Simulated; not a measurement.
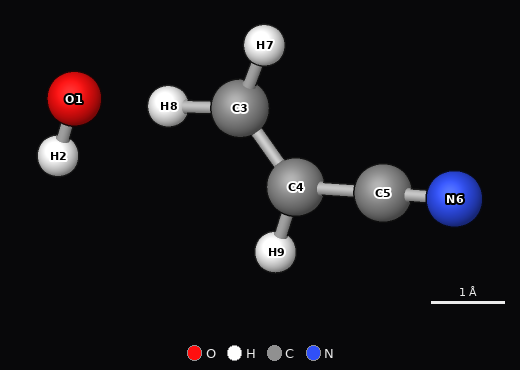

*The structure as given in the input (ball-and-stick view, seen at a tilt; atoms are numbered from 1 in the order of the input).*

Bond lengths as drawn: C–C 1.34 to 1.42 Å, C–H 1.09 to 1.18 Å, C–N 1.16 Å and H–O 0.96 Å.

## Run report: C₃H₄NO (charge −1), molecular dynamics (part 1 of 2)

- system: C₃H₄NO, charge −1, SMILES [OH-].C=CC#N
- method: RKS CAM-B3LYP-D4/cc-pVDZ

Figures and captions count atoms from 1; the log counts them from 0 in places.

The input
```yaml
crystal:
  periodic: [false, false, false]
  atoms:
    - {symbol: O, position_ang: [0.587485, 1.192119, -2.435930]}
    - {symbol: H, position_ang: [-0.098825, 0.846844, -3.014248]}
    - {symbol: C, position_ang: [0.496672, 0.323353, 0.125625]}
    - {symbol: C, position_ang: [-0.448079, -0.503060, 0.593254]}
    - {symbol: C, position_ang: [-0.505888, -0.971340, 1.934784]}
    - {symbol: N, position_ang: [-0.565641, -1.360337, 3.022801]}
    - {symbol: H, position_ang: [1.264304, 0.650254, 0.829276]}
    - {symbol: H, position_ang: [0.510073, 0.685565, -0.994865]}
    - {symbol: H, position_ang: [-1.240301, -0.863398, -0.060695]}
basis:
  gaussian: {orbitals: cc-pVDZ}
total_charge: -1
hamiltonian: {xc: {name: CAM-B3LYP}, dispersion: d4}
md: {n_steps: 80, timestep: 0.5, temperature: 1000, ensemble: nve, seed: 964, initial_velocities: maxwell_boltzmann}
```

Run on 4 threads of Arm Neoverse V1, 23 GiB of memory available, shared host.

Run as:
```bash
dft run in.yaml --threads 4 --pin off --events-out ev --progress --plain --max-ram 9574MiB
```

Output
```
Functional definition: CAM-B3LYP
  name "CAM-B3LYP"
  cite "Yanai, Tew & Handy, Chem. Phys. Lett. 393, 51 (2004) doi:10.1016/j.cplett.2004.06.011"
  cite "Iikura, Tsuneda, Yanai & Hirao, J. Chem. Phys. 115, 3540 (2001) doi:10.1063/1.1383587"
  cite "Becke, Phys. Rev. A 38, 3098 (1988) doi:10.1103/PhysRevA.38.3098"
  cite "Lee, Yang & Parr, Phys. Rev. B 37, 785 (1988) doi:10.1103/PhysRevB.37.785"
  cite "Vosko, Wilk & Nusair, Can. J. Phys. 58, 1200 (1980) doi:10.1139/p80-159"
  parameter alpha = 0.19
  parameter beta = 0.46
  parameter omega = 0.33/bohr
  parameter ac = 0.81
  # Exact exchange under (alpha + beta erf(omega r))/r, Becke's under what is left of 1/r.
  exchange = (1 - alpha - beta)*b88_x + beta*b88_x_sr(omega) + alpha*exact_x + beta*exact_x_lr(omega)
  correlation = (1 - ac)*vwn5_c + ac*lyp_c
958 factors; integrals over basis functions are off by at most 3.1e-4 eV
298 factors; integrals over basis functions are off by at most 3.6e-6 eV
mean field evaluation 1: about -6703.2589 eV, gradient 4.9e1 eV
mean field evaluation 2: about -6688.5439 eV, gradient 9.7e1 eV
mean field evaluation 4: about -6707.9517 eV, gradient 5.7e0 eV
mean field evaluation 8: about -6708.0682 eV, gradient 5.6e-1 eV
mean field evaluation 16: about -6708.0696 eV, gradient 7.9e-4 eV
mean field -6708.06961590 eV, -246.5170114915 hartree, gradient 2.8e-5 eV, S^2 0.000000; 0 other end points of the search recorded, 0 dependent functions left out
the calculation of the forces begins
reference -6708.06971915 eV, -246.5170152860 hartree; 19, 19 occupied and 71, 71 virtual orbitals, 958 factors
md step     0: t =     0.00 fs  T =  1000.0 K  F+E_penalty+E_count = -6708.19559077 eV  E_kin = 0.904820 eV  conserved = -6707.29077078 eV  (32 SCF iters)
these checks for a lower state are left out or cut short: starts, cluster_reference, orbital_swaps, neighbouring_geometries, increment
958 factors; integrals over basis functions are off by at most 3.1e-4 eV
298 factors; integrals over basis functions are off by at most 3.7e-6 eV
mean field -6708.06356352 eV, -246.5167890705 hartree, gradient 1.3e-5 eV, S^2 0.000000; 0 other end points of the search recorded, 0 dependent functions left out
the calculation of the forces begins
reference -6708.06366652 eV, -246.5167928556 hartree; 19, 19 occupied and 71, 71 virtual orbitals, 958 factors
md step     1: t =     0.50 fs  T =   993.5 K  F+E_penalty+E_count = -6708.18959276 eV  E_kin = 0.898957 eV  conserved = -6707.29063597 eV  (38 SCF iters, 3 dispersion substeps)
[... from here on the SCF iterations and repeated set-up lines of each step are left out, up to the last step ...]
md step     2: t =     1.00 fs  T =   968.3 K  F+E_penalty+E_count = -6708.16630986 eV  E_kin = 0.876108 eV  conserved = -6707.29020203 eV  (38 SCF iters, 3 dispersion substeps)
md step     3: t =     1.50 fs  T =   931.2 K  F+E_penalty+E_count = -6708.13220204 eV  E_kin = 0.842529 eV  conserved = -6707.28967281 eV  (36 SCF iters, 3 dispersion substeps)
md step     4: t =     2.00 fs  T =   890.8 K  F+E_penalty+E_count = -6708.09527473 eV  E_kin = 0.805988 eV  conserved = -6707.28928630 eV  (38 SCF iters, 3 dispersion substeps)
md step     5: t =     2.50 fs  T =   853.6 K  F+E_penalty+E_count = -6708.06154280 eV  E_kin = 0.772376 eV  conserved = -6707.28916657 eV  (38 SCF iters, 3 dispersion substeps)
md step     6: t =     3.00 fs  T =   822.1 K  F+E_penalty+E_count = -6708.03310927 eV  E_kin = 0.743838 eV  conserved = -6707.28927091 eV  (38 SCF iters, 3 dispersion substeps)
md step     7: t =     3.50 fs  T =   794.9 K  F+E_penalty+E_count = -6708.00866181 eV  E_kin = 0.719202 eV  conserved = -6707.28945933 eV  (38 SCF iters, 3 dispersion substeps)
md step     8: t =     4.00 fs  T =   769.1 K  F+E_penalty+E_count = -6707.98546141 eV  E_kin = 0.695858 eV  conserved = -6707.28960319 eV  (38 SCF iters, 3 dispersion substeps)
md step     9: t =     4.50 fs  T =   742.3 K  F+E_penalty+E_count = -6707.96127857 eV  E_kin = 0.671637 eV  conserved = -6707.28964164 eV  (38 SCF iters, 3 dispersion substeps)
md step    10: t =     5.00 fs  T =   713.8 K  F+E_penalty+E_count = -6707.93540915 eV  E_kin = 0.645841 eV  conserved = -6707.28956831 eV  (38 SCF iters, 3 dispersion substeps)
md step    11: t =     5.50 fs  T =   684.7 K  F+E_penalty+E_count = -6707.90888624 eV  E_kin = 0.619494 eV  conserved = -6707.28939222 eV  (37 SCF iters, 3 dispersion substeps)
md step    12: t =     6.00 fs  T =   657.9 K  F+E_penalty+E_count = -6707.88439674 eV  E_kin = 0.595273 eV  conserved = -6707.28912383 eV  (37 SCF iters, 3 dispersion substeps)
md step    13: t =     6.50 fs  T =   638.0 K  F+E_penalty+E_count = -6707.86609056 eV  E_kin = 0.577292 eV  conserved = -6707.28879885 eV  (38 SCF iters, 3 dispersion substeps)
md step    14: t =     7.00 fs  T =   630.4 K  F+E_penalty+E_count = -6707.85894306 eV  E_kin = 0.570430 eV  conserved = -6707.28851263 eV  (37 SCF iters, 3 dispersion substeps)
md step    15: t =     7.50 fs  T =   639.7 K  F+E_penalty+E_count = -6707.86724107 eV  E_kin = 0.578835 eV  conserved = -6707.28840565 eV  (37 SCF iters, 3 dispersion substeps)
md step    16: t =     8.00 fs  T =   667.4 K  F+E_penalty+E_count = -6707.89247452 eV  E_kin = 0.603894 eV  conserved = -6707.28858059 eV  (38 SCF iters, 3 dispersion substeps)
md step    17: t =     8.50 fs  T =   710.5 K  F+E_penalty+E_count = -6707.93187388 eV  E_kin = 0.642862 eV  conserved = -6707.28901164 eV  (31 SCF iters, 3 dispersion substeps)
md step    18: t =     9.00 fs  T =   761.8 K  F+E_penalty+E_count = -6707.97887490 eV  E_kin = 0.689332 eV  conserved = -6707.28954334 eV  (37 SCF iters, 3 dispersion substeps)
md step    19: t =     9.50 fs  T =   812.9 K  F+E_penalty+E_count = -6708.02551292 eV  E_kin = 0.735524 eV  conserved = -6707.28998854 eV  (37 SCF iters, 3 dispersion substeps)
md step    20: t =    10.00 fs  T =   856.6 K  F+E_penalty+E_count = -6708.06532419 eV  E_kin = 0.775090 eV  conserved = -6707.29023391 eV  (36 SCF iters, 3 dispersion substeps)
md step    21: t =    10.50 fs  T =   889.5 K  F+E_penalty+E_count = -6708.09511808 eV  E_kin = 0.804829 eV  conserved = -6707.29028894 eV  (36 SCF iters, 3 dispersion substeps)
md step    22: t =    11.00 fs  T =   911.4 K  F+E_penalty+E_count = -6708.11493286 eV  E_kin = 0.824659 eV  conserved = -6707.29027385 eV  (36 SCF iters, 3 dispersion substeps)
md step    23: t =    11.50 fs  T =   924.0 K  F+E_penalty+E_count = -6708.12639405 eV  E_kin = 0.836025 eV  conserved = -6707.29036924 eV  (36 SCF iters, 3 dispersion substeps)
md step    24: t =    12.00 fs  T =   927.8 K  F+E_penalty+E_count = -6708.13015318 eV  E_kin = 0.839457 eV  conserved = -6707.29069595 eV  (36 SCF iters, 3 dispersion substeps)
md step    25: t =    12.50 fs  T =   920.7 K  F+E_penalty+E_count = -6708.12421434 eV  E_kin = 0.833089 eV  conserved = -6707.29112568 eV  (35 SCF iters, 3 dispersion substeps)
md step    26: t =    13.00 fs  T =   900.4 K  F+E_penalty+E_count = -6708.10587191 eV  E_kin = 0.814680 eV  conserved = -6707.29119220 eV  (35 SCF iters, 3 dispersion substeps)
md step    27: t =    13.50 fs  T =   870.5 K  F+E_penalty+E_count = -6708.07810036 eV  E_kin = 0.787669 eV  conserved = -6707.29043182 eV  (34 SCF iters, 3 dispersion substeps)
md step    28: t =    14.00 fs  T =   846.5 K  F+E_penalty+E_count = -6708.05507352 eV  E_kin = 0.765924 eV  conserved = -6707.28914928 eV  (33 SCF iters, 3 dispersion substeps)
md step    29: t =    14.50 fs  T =   848.9 K  F+E_penalty+E_count = -6708.05664096 eV  E_kin = 0.768086 eV  conserved = -6707.28855449 eV  (33 SCF iters, 3 dispersion substeps)
md step    30: t =    15.00 fs  T =   886.2 K  F+E_penalty+E_count = -6708.09123897 eV  E_kin = 0.801833 eV  conserved = -6707.28940643 eV  (34 SCF iters, 3 dispersion substeps)
md step    31: t =    15.50 fs  T =   944.7 K  F+E_penalty+E_count = -6708.14575570 eV  E_kin = 0.854827 eV  conserved = -6707.29092869 eV  (35 SCF iters, 3 dispersion substeps)
md step    32: t =    16.00 fs  T =   999.5 K  F+E_penalty+E_count = -6708.19622319 eV  E_kin = 0.904343 eV  conserved = -6707.29187990 eV  (35 SCF iters, 3 dispersion substeps)
md step    33: t =    16.50 fs  T =  1031.8 K  F+E_penalty+E_count = -6708.22549594 eV  E_kin = 0.933548 eV  conserved = -6707.29194769 eV  (35 SCF iters, 3 dispersion substeps)
md step    34: t =    17.00 fs  T =  1036.1 K  F+E_penalty+E_count = -6708.22902627 eV  E_kin = 0.937473 eV  conserved = -6707.29155295 eV  (35 SCF iters, 3 dispersion substeps)
md step    35: t =    17.50 fs  T =  1015.6 K  F+E_penalty+E_count = -6708.21002892 eV  E_kin = 0.918977 eV  conserved = -6707.29105160 eV  (29 SCF iters, 3 dispersion substeps)
md step    36: t =    18.00 fs  T =   977.1 K  F+E_penalty+E_count = -6708.17462403 eV  E_kin = 0.884097 eV  conserved = -6707.29052683 eV  (36 SCF iters, 3 dispersion substeps)
md step    37: t =    18.50 fs  T =   928.7 K  F+E_penalty+E_count = -6708.13026650 eV  E_kin = 0.840273 eV  conserved = -6707.28999308 eV  (36 SCF iters, 3 dispersion substeps)
md step    38: t =    19.00 fs  T =   879.1 K  F+E_penalty+E_count = -6708.08490359 eV  E_kin = 0.795389 eV  conserved = -6707.28951428 eV  (35 SCF iters, 3 dispersion substeps)
md step    39: t =    19.50 fs  T =   836.2 K  F+E_penalty+E_count = -6708.04580054 eV  E_kin = 0.756611 eV  conserved = -6707.28918946 eV  (35 SCF iters, 3 dispersion substeps)
md step    40: t =    20.00 fs  T =   805.6 K  F+E_penalty+E_count = -6708.01803785 eV  E_kin = 0.728947 eV  conserved = -6707.28909119 eV  (36 SCF iters, 3 dispersion substeps)
md step    41: t =    20.50 fs  T =   789.2 K  F+E_penalty+E_count = -6708.00331138 eV  E_kin = 0.714082 eV  conserved = -6707.28922918 eV  (35 SCF iters, 3 dispersion substeps)
md step    42: t =    21.00 fs  T =   784.9 K  F+E_penalty+E_count = -6707.99970661 eV  E_kin = 0.710161 eV  conserved = -6707.28954538 eV  (36 SCF iters, 3 dispersion substeps)
md step    43: t =    21.50 fs  T =   787.6 K  F+E_penalty+E_count = -6708.00256669 eV  E_kin = 0.712643 eV  conserved = -6707.28992416 eV  (36 SCF iters, 3 dispersion substeps)
md step    44: t =    22.00 fs  T =   791.4 K  F+E_penalty+E_count = -6708.00626510 eV  E_kin = 0.716046 eV  conserved = -6707.29021920 eV  (36 SCF iters, 3 dispersion substeps)
md step    45: t =    22.50 fs  T =   791.4 K  F+E_penalty+E_count = -6708.00642575 eV  E_kin = 0.716120 eV  conserved = -6707.29030623 eV  (36 SCF iters, 3 dispersion substeps)
md step    46: t =    23.00 fs  T =   786.5 K  F+E_penalty+E_count = -6708.00176362 eV  E_kin = 0.711613 eV  conserved = -6707.29015036 eV  (36 SCF iters, 3 dispersion substeps)
md step    47: t =    23.50 fs  T =   778.9 K  F+E_penalty+E_count = -6707.99456977 eV  E_kin = 0.704733 eV  conserved = -6707.28983631 eV  (36 SCF iters, 3 dispersion substeps)
md step    48: t =    24.00 fs  T =   773.6 K  F+E_penalty+E_count = -6707.98945861 eV  E_kin = 0.699945 eV  conserved = -6707.28951377 eV  (36 SCF iters, 3 dispersion substeps)
md step    49: t =    24.50 fs  T =   775.7 K  F+E_penalty+E_count = -6707.99115548 eV  E_kin = 0.701845 eV  conserved = -6707.28931062 eV  (36 SCF iters, 3 dispersion substeps)
md step    50: t =    25.00 fs  T =   788.2 K  F+E_penalty+E_count = -6708.00252404 eV  E_kin = 0.713213 eV  conserved = -6707.28931142 eV  (36 SCF iters, 3 dispersion substeps)
md step    51: t =    25.50 fs  T =   810.8 K  F+E_penalty+E_count = -6708.02320657 eV  E_kin = 0.733638 eV  conserved = -6707.28956818 eV  (36 SCF iters, 3 dispersion substeps)
md step    52: t =    26.00 fs  T =   838.7 K  F+E_penalty+E_count = -6708.04890263 eV  E_kin = 0.758871 eV  conserved = -6707.29003119 eV  (30 SCF iters, 3 dispersion substeps)
md step    53: t =    26.50 fs  T =   864.0 K  F+E_penalty+E_count = -6708.07225687 eV  E_kin = 0.781766 eV  conserved = -6707.29049061 eV  (36 SCF iters, 3 dispersion substeps)
md step    54: t =    27.00 fs  T =   879.0 K  F+E_penalty+E_count = -6708.08599687 eV  E_kin = 0.795301 eV  conserved = -6707.29069556 eV  (35 SCF iters, 3 dispersion substeps)
md step    55: t =    27.50 fs  T =   879.8 K  F+E_penalty+E_count = -6708.08659357 eV  E_kin = 0.796048 eV  conserved = -6707.29054510 eV  (36 SCF iters, 3 dispersion substeps)
md step    56: t =    28.00 fs  T =   868.5 K  F+E_penalty+E_count = -6708.07594909 eV  E_kin = 0.785805 eV  conserved = -6707.29014394 eV  (36 SCF iters, 3 dispersion substeps)
md step    57: t =    28.50 fs  T =   851.5 K  F+E_penalty+E_count = -6708.06017041 eV  E_kin = 0.770457 eV  conserved = -6707.28971327 eV  (36 SCF iters, 3 dispersion substeps)
md step    58: t =    29.00 fs  T =   836.4 K  F+E_penalty+E_count = -6708.04626268 eV  E_kin = 0.756795 eV  conserved = -6707.28946770 eV  (36 SCF iters, 3 dispersion substeps)
md step    59: t =    29.50 fs  T =   828.0 K  F+E_penalty+E_count = -6708.03875213 eV  E_kin = 0.749215 eV  conserved = -6707.28953728 eV  (35 SCF iters, 3 dispersion substeps)
md step    60: t =    30.00 fs  T =   826.4 K  F+E_penalty+E_count = -6708.03764351 eV  E_kin = 0.747722 eV  conserved = -6707.28992197 eV  (36 SCF iters, 3 dispersion substeps)
md step    61: t =    30.50 fs  T =   826.6 K  F+E_penalty+E_count = -6708.03840040 eV  E_kin = 0.747942 eV  conserved = -6707.29045822 eV  (36 SCF iters, 3 dispersion substeps)
md step    62: t =    31.00 fs  T =   821.7 K  F+E_penalty+E_count = -6708.03435361 eV  E_kin = 0.743508 eV  conserved = -6707.29084608 eV  (36 SCF iters, 3 dispersion substeps)
md step    63: t =    31.50 fs  T =   806.9 K  F+E_penalty+E_count = -6708.02097364 eV  E_kin = 0.730144 eV  conserved = -6707.29082976 eV  (35 SCF iters, 3 dispersion substeps)
md step    64: t =    32.00 fs  T =   783.4 K  F+E_penalty+E_count = -6707.99929125 eV  E_kin = 0.708797 eV  conserved = -6707.29049407 eV  (35 SCF iters, 3 dispersion substeps)
md step    65: t =    32.50 fs  T =   756.2 K  F+E_penalty+E_count = -6707.97449791 eV  E_kin = 0.684199 eV  conserved = -6707.29029876 eV  (35 SCF iters, 3 dispersion substeps)
md step    66: t =    33.00 fs  T =   728.5 K  F+E_penalty+E_count = -6707.94970142 eV  E_kin = 0.659160 eV  conserved = -6707.29054145 eV  (36 SCF iters, 3 dispersion substeps)
md step    67: t =    33.50 fs  T =   697.7 K  F+E_penalty+E_count = -6707.92218548 eV  E_kin = 0.631328 eV  conserved = -6707.29085724 eV  (35 SCF iters, 3 dispersion substeps)
md step    68: t =    34.00 fs  T =   660.7 K  F+E_penalty+E_count = -6707.88844623 eV  E_kin = 0.597800 eV  conserved = -6707.29064613 eV  (34 SCF iters, 3 dispersion substeps)
md step    69: t =    34.50 fs  T =   621.4 K  F+E_penalty+E_count = -6707.85214354 eV  E_kin = 0.562236 eV  conserved = -6707.28990772 eV  (31 SCF iters, 3 dispersion substeps)
md step    70: t =    35.00 fs  T =   590.9 K  F+E_penalty+E_count = -6707.82395935 eV  E_kin = 0.534700 eV  conserved = -6707.28925888 eV  (35 SCF iters, 3 dispersion substeps)
md step    71: t =    35.50 fs  T =   579.0 K  F+E_penalty+E_count = -6707.81305614 eV  E_kin = 0.523859 eV  conserved = -6707.28919677 eV  (35 SCF iters, 3 dispersion substeps)
md step    72: t =    36.00 fs  T =   586.2 K  F+E_penalty+E_count = -6707.82007906 eV  E_kin = 0.530448 eV  conserved = -6707.28963070 eV  (35 SCF iters, 3 dispersion substeps)
md step    73: t =    36.50 fs  T =   605.9 K  F+E_penalty+E_count = -6707.83834483 eV  E_kin = 0.548238 eV  conserved = -6707.29010712 eV  (35 SCF iters, 3 dispersion substeps)
md step    74: t =    37.00 fs  T =   630.0 K  F+E_penalty+E_count = -6707.86035087 eV  E_kin = 0.570075 eV  conserved = -6707.29027628 eV  (37 SCF iters, 3 dispersion substeps)
```

The run behind this (9 atoms in its input) took 85 s (wall time) on 4 threads of Arm Neoverse V1. The machine was shared, and the program was a development build.
